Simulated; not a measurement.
Single-point calculation, with input and output: ZnC20 (part 1 of 2)

- system: ZnC20 (slab, 21 atoms in the cell)
- method: DFT LDA, scalar-relativistic, plane waves, PAW, PAW set soft_1, no spin polarisation

The structure derives from a Materials Project entry. Figures and captions count atoms from 1; the log counts them from 0 in places.

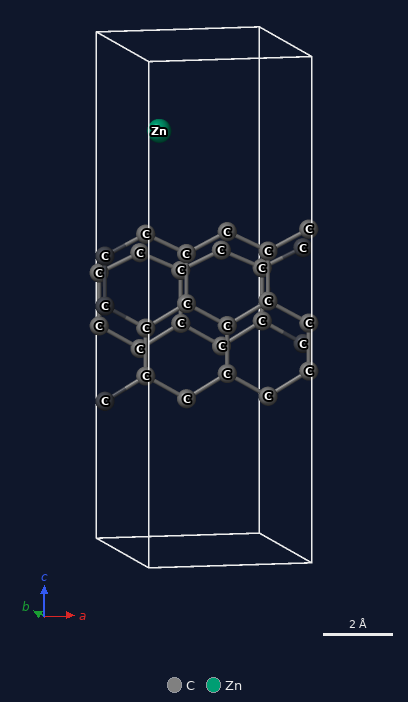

Figure 1. The structure (ball-and-stick view of the cell of the calculation, with the vacuum cut short, seen slightly off an axis; neighbours outside the cell are drawn fainter). An atom can appear more than once, as a periodic image.

### Input file
```yaml
crystal:
  lattice:
    - [4.8886233871, 0.0, 0.0]
    - [0.0, 6.7320042669, 0.0]
    - [0.0, 0.0, 21.8839971109]
  atoms:
    - { symbol: C, position: [0.3122616933, 0.2500214336, 0.1827819653] }
    - { symbol: C, position: [0.8122616933, 0.2500214336, 0.1827819653] }
    - { symbol: C, position: [0.0622458232, 0.2500214336, 0.2150401427] }
    - { symbol: C, position: [0.5622458232, 0.2500214336, 0.2150401427] }
    - { symbol: C, position: [0.1871631966, 0.7499785664, 0.2311595931] }
    - { symbol: C, position: [0.6871631966, 0.7499785664, 0.2311595931] }
    - { symbol: C, position: [0.4371473264, 0.7499785664, 0.2634177704] }
    - { symbol: C, position: [0.9371473264, 0.7499785664, 0.2634177704] }
    - { symbol: C, position: [0.0620646998, 0.2500214336, 0.2795372209] }
    - { symbol: C, position: [0.5620646998, 0.2500214336, 0.2795372209] }
    - { symbol: C, position: [0.3120866039, 0.2502324405, 0.3109148215] }
    - { symbol: C, position: [0.8120866039, 0.2502324405, 0.3109148215] }
    - { symbol: C, position: [0.4365978075, 0.7493867682, 0.3348647304] }
    - { symbol: C, position: [0.9365978075, 0.7493867682, 0.3348647304] }
    - { symbol: C, position: [0.185841316, 0.7489256033, 0.3603142387] }
    - { symbol: C, position: [0.685841316, 0.7489256033, 0.3603142387] }
    - { symbol: C, position: [0.3122991399, 0.2511940329, 0.3782092305] }
    - { symbol: C, position: [0.8122991399, 0.2511940329, 0.3782092305] }
    - { symbol: C, position: [0.0624121594, 0.2518203843, 0.4059586129] }
    - { symbol: C, position: [0.5624121594, 0.2518203843, 0.4059586129] }
    - { symbol: Zn, position: [0.1457454927, 0.2518203843, 0.5444159516] }
basis:
  ecutwfc: 420
kpoints:
  mp_grid: { grid: [6, 4, 1] }
hamiltonian:
  xc: lda
  pseudopotentials: { kind: paw, paw: { folder: soft_1 } }
scf:
  occupations: { method: gaussian, width: 0.1 }
output:
  forces: true
  eigenvalues: true
  write_density: true
  write_potential: true
  elf: true
  volumetric_format: npy
efield:
  axis: 3
  dipole_correction: true
  ramp_width: 0.04
```

Command:
```bash
dft run input.yaml --threads 1 --pin off --max-ram 3072MiB --backend cpu --events-out ev --progress --plain --runs-dir out
```

### The program's output
```
Warning: [file] the record states the generating functional pbe (its physics header spells it `PBE`), which answers neither for hamiltonian.xc's functional nor for the lda family's — results may be inconsistent (PPs are generated against a specific XC)
Warning: [file] the record states the generating functional pbe (its physics header spells it `PBE`), which answers neither for hamiltonian.xc's functional nor for the lda family's — results may be inconsistent (PPs are generated against a specific XC)
Engine: dft, aarch64-unknown-linux-gnu
Pseudopotentials: kind: paw
Pseudopotential: C, paw, valence charge 4, recommended cutoff 420 eV (normal), [file]
Pseudopotential: Zn, paw, valence charge 12, recommended cutoff 420 eV (normal), [file]
Functional definition: SPW92
  exchange = slater_x
  correlation = pw_c
Crystal: 21 atoms, lattice volume = 720.207 Å³
Basis set: ecut = 420 eV, 14039 PW (Γ)
Bands: 67, of which v1, the nominal top of the filled ones, is band 46 counted from 1 (45 counted from 0)
Symmetry: 1 space group operations
Space group: P1 (ITA 1), of the structure as read, at distance tolerance 9.0e-5 Å
k-points: 14 of 24 (time reversal used)
Non-local potential: C, projectors of the file, l = 0: 2, l = 1: 2, l = 2: 1
Non-local potential: Zn, projectors of the file, l = 0: 2, l = 1: 2, l = 2: 3, l = 3: 1
PAW form: soft (Blöchl's): semilocal exchange-correlation on the pseudo side does not see the compensation charge
PAW frozen core: C, regenerated for the run's functional, and the local potential with it (the file was generated under x = pbe(κ = 0.804, μ = 0.2195149727645171), c = pbe(β = 0.06672455060314922))
PAW frozen core: Zn, regenerated for the run's functional, and the local potential with it (the file was generated under x = pbe(κ = 0.804, μ = 0.2195149727645171), c = pbe(β = 0.06672455060314922))
PAW one-centre angular grid: C, 110 points (default); XC on 64 Gauss nodes
PAW one-centre angular grid: Zn, 590 points (default); XC on 64 Gauss nodes
Initial wavefunctions: pseudopotential atomic-orbital guess
Functional: x = slater, c = lda
SCF iter   1: F=—  HF=-8093.741909 eV  |F-HF|=—  |Δ(HF+E_count)|=         —  Δρ=6.82e-2  dr2=6.04e1  ethr=3.10e-3  p=-0.000 e·Å  D=-4.30e-8 V/Å  ΔV_dip=0.00 eV  dr2_dipole=1.40e1  V_vac-E_F(+/−)=8.70/8.70 eV  ⟨swp⟩=9.9  Hψ=5273  notcnv=0  defer=81
efield: sawtooth ramp at fractional position 0.8436 (placed from the atoms, in the widest stretch of the axis that holds none; the zero of the levels goes with the place), width 0.0400; the density the first Hamiltonian is built on has a dipole p = -0.000 e·Å; the dipole correction subtracts the counter field D = -4.30e-8 V/Å, which shifts the + side's vacuum level by +0.00 eV against the − side's; the planar-averaged density in the ramp window peaks in size at 1.7e-6 e/Å³
preconditioner: auto → LDOS  [metal: Δε(μ)=0.069 eV  Ē_g=12.912 eV  σ=0.100 eV  W_gap=0.36  n_scr=90 (ndim 8)  ℏωp=13.3 eV  f_vac=0.598  D(μ)=13.09/eV (n_scr^D=80)  β→1.0]
SCF iter   2: F=—  HF=-8094.263873 eV  |F-HF|=—  |Δ(HF+E_count)|=   5.22e-1  Δρ=6.01e-2  dr2=4.21e2  ethr=3.10e-3  p=1.952 e·Å  D=4.91e-1 V/Å  ΔV_dip=-10.74 eV  dr2_dipole=4.07e2  V_vac-E_F(+/−)=-1.96/8.78 eV  ⟨swp⟩=13.9  Hψ=5849  notcnv=0  defer=167  recentre
SCF iter   3: F=—  HF=-8083.339717 eV  |F-HF|=—  |Δ(HF+E_count)|=    1.09e1  Δρ=4.01e-2  dr2=3.22e1  ethr=3.10e-3  p=0.146 e·Å  D=3.68e-2 V/Å  ΔV_dip=-0.81 eV  dr2_dipole=1.20e1  V_vac-E_F(+/−)=7.17/7.97 eV  ⟨swp⟩=5.2  Hψ=3447  notcnv=0  defer=173
SCF iter   4: F=—  HF=-8079.219649 eV  |F-HF|=—  |Δ(HF+E_count)|=    4.12e0  Δρ=1.10e-2  dr2=3.49e0  ethr=3.10e-3  p=-0.763 e·Å  D=-1.92e-1 V/Å  ΔV_dip=4.19 eV  dr2_dipole=2.85e0  V_vac-E_F(+/−)=11.22/7.08 eV  ⟨swp⟩=3.6  Hψ=1965  notcnv=0  defer=195
SCF iter   5: F=—  HF=-8078.801744 eV  |F-HF|=—  |Δ(HF+E_count)|=   4.18e-1  Δρ=7.29e-3  dr2=1.44e0  ethr=3.10e-3  p=-0.452 e·Å  D=-1.14e-1 V/Å  ΔV_dip=2.49 eV  dr2_dipole=1.20e0  V_vac-E_F(+/−)=9.58/7.13 eV  ⟨swp⟩=1.4  Hψ=1115  notcnv=0  defer=195
SCF iter   6: F=—  HF=-8078.432400 eV  |F-HF|=—  |Δ(HF+E_count)|=   3.69e-1  Δρ=6.07e-3  dr2=1.56e-1  ethr=1.56e-3  p=0.172 e·Å  D=4.31e-2 V/Å  ΔV_dip=-0.94 eV  dr2_dipole=1.51e-2  V_vac-E_F(+/−)=6.14/7.09 eV  ⟨swp⟩=3.6  Hψ=1294  notcnv=0  defer=187
SCF iter   7: F=—  HF=-8078.381863 eV  |F-HF|=—  |Δ(HF+E_count)|=   5.05e-2  Δρ=2.77e-3  dr2=1.12e-1  ethr=1.70e-4  p=0.335 e·Å  D=8.42e-2 V/Å  ΔV_dip=-1.84 eV  dr2_dipole=1.39e-2  V_vac-E_F(+/−)=5.21/7.06 eV  ⟨swp⟩=3.6  Hψ=1566  notcnv=0  defer=170
SCF iter   8: F=—  HF=-8078.365764 eV  |F-HF|=—  |Δ(HF+E_count)|=   1.61e-2  Δρ=1.08e-3  dr2=4.11e-2  ethr=1.21e-4  p=0.463 e·Å  D=1.16e-1 V/Å  ΔV_dip=-2.55 eV  dr2_dipole=9.47e-3  V_vac-E_F(+/−)=4.47/7.01 eV  ⟨swp⟩=2.1  Hψ=1487  notcnv=0  defer=169
SCF iter   9: F=—  HF=-8078.369822 eV  |F-HF|=—  |Δ(HF+E_count)|=   4.06e-3  Δρ=5.51e-4  dr2=2.55e-2  ethr=4.46e-5  p=0.531 e·Å  D=1.33e-1 V/Å  ΔV_dip=-2.92 eV  dr2_dipole=2.80e-2  V_vac-E_F(+/−)=4.06/6.97 eV  ⟨swp⟩=2.0  Hψ=881  notcnv=0  defer=169
SCF iter  10: F=—  HF=-8078.360830 eV  |F-HF|=—  |Δ(HF+E_count)|=   8.99e-3  Δρ=5.78e-4  dr2=8.21e-3  ethr=2.77e-5  p=0.395 e·Å  D=9.93e-2 V/Å  ΔV_dip=-2.17 eV  dr2_dipole=2.12e-3  V_vac-E_F(+/−)=4.80/6.97 eV  ⟨swp⟩=2.0  Hψ=958  notcnv=0  defer=169
SCF iter  11: F=—  HF=-8078.360665 eV  |F-HF|=—  |Δ(HF+E_count)|=   1.65e-4  Δρ=2.08e-4  dr2=5.40e-4  ethr=8.93e-6  p=0.393 e·Å  D=9.88e-2 V/Å  ΔV_dip=-2.16 eV  dr2_dipole=8.39e-6  V_vac-E_F(+/−)=4.81/6.97 eV  ⟨swp⟩=1.1  Hψ=1093  notcnv=0  defer=169
SCF iter  12: F=—  HF=-8078.360655 eV  |F-HF|=—  |Δ(HF+E_count)|=   1.08e-5  Δρ=9.14e-5  dr2=1.04e-4  ethr=5.86e-7  p=0.391 e·Å  D=9.81e-2 V/Å  ΔV_dip=-2.15 eV  dr2_dipole=7.08e-6  V_vac-E_F(+/−)=4.82/6.96 eV  ⟨swp⟩=2.2  Hψ=1218  notcnv=0  defer=169
SCF iter  13: F=—  HF=-8078.360660 eV  |F-HF|=—  |Δ(HF+E_count)|=   5.21e-6  Δρ=5.34e-5  dr2=3.39e-5  ethr=1.13e-7  p=0.389 e·Å  D=9.78e-2 V/Å  ΔV_dip=-2.14 eV  dr2_dipole=2.92e-6  V_vac-E_F(+/−)=4.82/6.96 eV  ⟨swp⟩=2.4  Hψ=1225  notcnv=0  defer=169
SCF iter  14: F=—  HF=-8078.360640 eV  |F-HF|=—  |Δ(HF+E_count)|=   1.98e-5  Δρ=2.60e-5  dr2=9.13e-6  ethr=3.68e-8  p=0.389 e·Å  D=9.78e-2 V/Å  ΔV_dip=-2.14 eV  dr2_dipole=1.20e-6  V_vac-E_F(+/−)=4.82/6.96 eV  ⟨swp⟩=2.1  Hψ=1038  notcnv=0  defer=169
SCF iter  15: F=—  HF=-8078.360642 eV  |F-HF|=—  |Δ(HF+E_count)|=   1.59e-6  Δρ=1.24e-5  dr2=1.23e-6  ethr=9.92e-9  p=0.389 e·Å  D=9.78e-2 V/Å  ΔV_dip=-2.14 eV  dr2_dipole=2.60e-8  V_vac-E_F(+/−)=4.82/6.96 eV  ⟨swp⟩=2.0  Hψ=1116  notcnv=0  defer=169
SCF iter  16: F=—  HF=-8078.360642 eV  |F-HF|=—  |Δ(HF+E_count)|=   2.72e-7  Δρ=1.01e-5  dr2=5.72e-7  ethr=1.34e-9  p=0.389 e·Å  D=9.78e-2 V/Å  ΔV_dip=-2.14 eV  dr2_dipole=1.57e-9  V_vac-E_F(+/−)=4.82/6.96 eV  ⟨swp⟩=2.0  Hψ=1150  notcnv=0  defer=169
SCF iter  17: F=—  HF=-8078.360642 eV  |F-HF|=—  |Δ(HF+E_count)|=   6.46e-8  Δρ=2.99e-6  dr2=1.12e-7  ethr=6.22e-10  p=0.389 e·Å  D=9.78e-2 V/Å  ΔV_dip=-2.14 eV  dr2_dipole=1.49e-9  V_vac-E_F(+/−)=4.82/6.96 eV  ⟨swp⟩=2.0  Hψ=989  notcnv=0  defer=169
SCF iter  18: F=-8078.360642 eV  HF=-8078.360642 eV  |F-HF|=6.82e-9  |Δ(HF+E_count)|=   2.95e-8  Δρ=1.11e-6  dr2=2.16e-8  ethr=1.09e-10  p=0.389 e·Å  D=9.78e-2 V/Å  ΔV_dip=-2.14 eV  dr2_dipole=1.58e-9  V_vac-E_F(+/−)=4.82/6.96 eV  ⟨swp⟩=30.2  Hψ=9815  notcnv=0
SCF 1 converged in 18 iterations: F = -8078.360642 eV  dr2 = 2.16e-8
  greatest PAW one-centre occupation: 0.987 electrons in one spin orbital (limit 2), on the Zn atom at site 20 (counted from 0), in its partial waves of l = 2
```

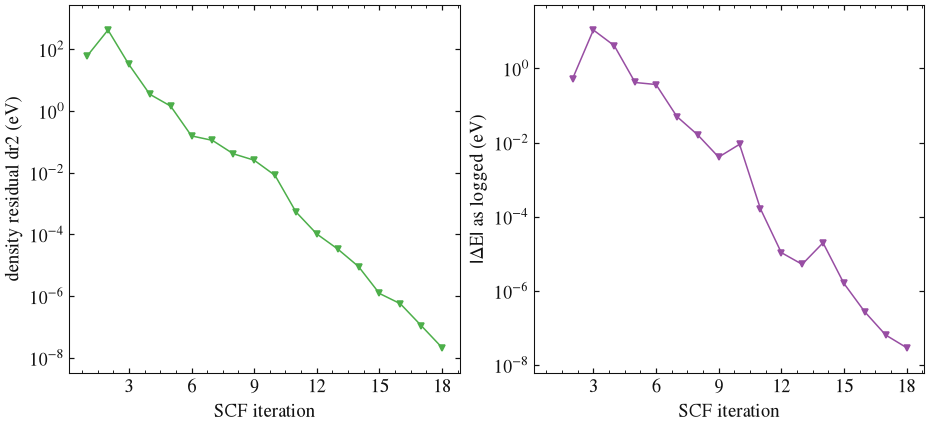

Figure 2. Convergence of the self-consistent field: density residual dr2 and size of the energy change against the SCF iteration. The residual comes down, with one marked jump up, by a factor of about 7, at step 2.

```
WARN: The output density's exchange-correlation potential varies sharply where the density is thin. Do not read a vacuum level from v_tot or v_xc, or from such a field of the output density. On a cell that repeats whose density bears no net charge and no dipole along the vacuum's axis use v_es (v_loc + v_h of the components); under efield.dipole_correction with no amplitude use v_es + v_field, which holds any external_charges[].barrier, or the levels of the report's work_function block, which leave it out; under a non-zero efield.amplitude the vacuum is tilted and has no level; on a cell that repeats and bears such a dipole with no correction it is tilted too, and efield.dipole_correction with no amplitude gives each side of its ramp a level where efield: is served; in a cell that repeats whose density bears a net charge (total_charge, or a fill off its count) it is curved and has none; of a slab under crystal.periodic whose density bears no net charge use v_es, which has a level on each side, short of where the two are joined; of another it falls or rises all the way out and has none; of a slab beside external_charges read slab_vacuum_level instead, which it has where they leave it neutral. The grid or the basis barely resolves most such structure, and the values can differ between equally converged runs; as a rule a tighter scf.convergence.dr2_threshold does not remove it. Where the density itself ripples (under the LDA too) a higher basis.ecutwfc lessens it. The files hold the spikes' plane waves up to the density's cutoff. Files: v_tot_of_output_density and the like, and their columns of v_z.tsv (output.write_potential); v_xc_of_output_density and the like, and their columns of v_comp_z.tsv (output.write_potential_components). Measured: with its Gaussian average of σ = 0.25 Å subtracted twice, the exchange-correlation potential is over 0.1 eV at 209 of the grid points where the equally averaged density (valence and model cores) is under 1e-3 e/Å³, and 0.281 eV at the most among them, at an averaged density of 1.7e-5 e/Å³. The input density's (outcome.potential() and, of a run that writes arrays, v_tot and v_xc) is over 0.1 eV, so measured, at 213 points of its own thin density, 0.281 eV at the most. See output.write_potential in the manual, Limitations
SCF converged after 18 iterations
Free energy (F): -8078.360642 eV
Harris-Foulkes:  -8078.360642 eV  (|F-HF|=6.82e-9)
Internal energy: -8078.261107 eV  (E = F + TS)
E sigma→0 (E₀):  -8078.310875 eV
Entropy (-TS):   -0.099535 eV (-4.740 meV/atom)
Fermi energy:    -2.558534 eV
Dipole field:    D = 0.097816 V/Å  (p = 0.389318 e·Å, saw-weighted, corrected)
Work function:   Φ+ = 4.8187 eV   Φ− = 6.9593 eV
Levels:          The Fermi level and band energies are counted from a zero that moves with the ramp; work functions are not
```

The LDA single point behind this (21 atoms in its input) took 2.4 min of wall time on one thread of Arm Neoverse V2, with a peak memory of 0.92 GiB. The host was shared with other jobs. The program was a development build.
